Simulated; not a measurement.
# GaAs: vibrational heat capacity

GaAs, cubic, space group F4̄3m (No. 216), with a = 5.676 Å. The phonons behind the curve were computed with PBE+D3(BJ) by density-functional perturbation theory on 4 × 4 × 4 wavevectors (a plane-wave cutoff of 420 eV and 12 × 12 × 12 k-points), at the computed lattice constants.

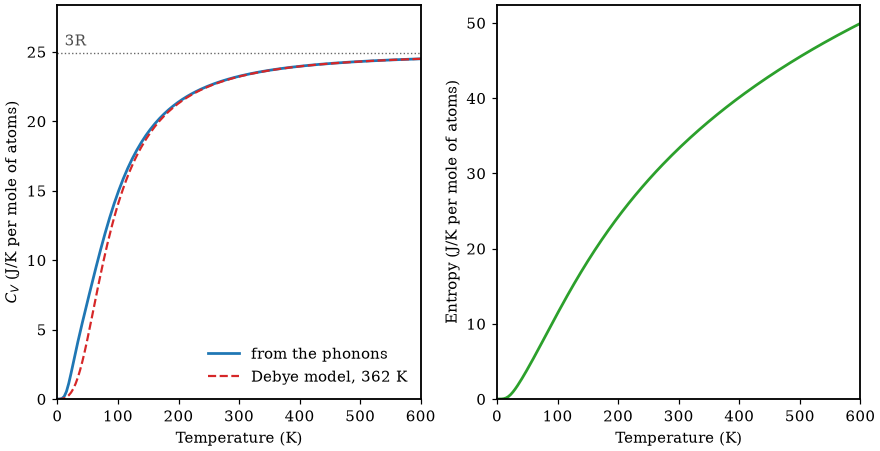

At 300 K the heat capacity is 23.2 J/K per mole of atoms, 93 % of the classical 3R = 24.9. Half of 3R is reached at 82 K and 90 % at 244 K. The highest phonon frequency is 281 cm⁻¹, which corresponds to 404 K: far below that temperature the stiffest modes are hardly excited. The dashed line is a Debye model with 362 K, taken from the second moment of the spectrum. It departs most near 41 K, where it is 2.8 J/K lower than the sum over the computed modes. The vibrational entropy at 300 K is 33.3 J/K per mole of atoms. All of this is harmonic, at constant volume.

Measured cost: 3.7 min on 4 threads of Intel Xeon Platinum 8488C (Sapphire Rapids), shared host (DFPT phonons, PBE+D3(BJ), GaAs, 2 atoms, k-mesh 12×12×12, cutoff 420 eV, q-mesh 4×4×4).
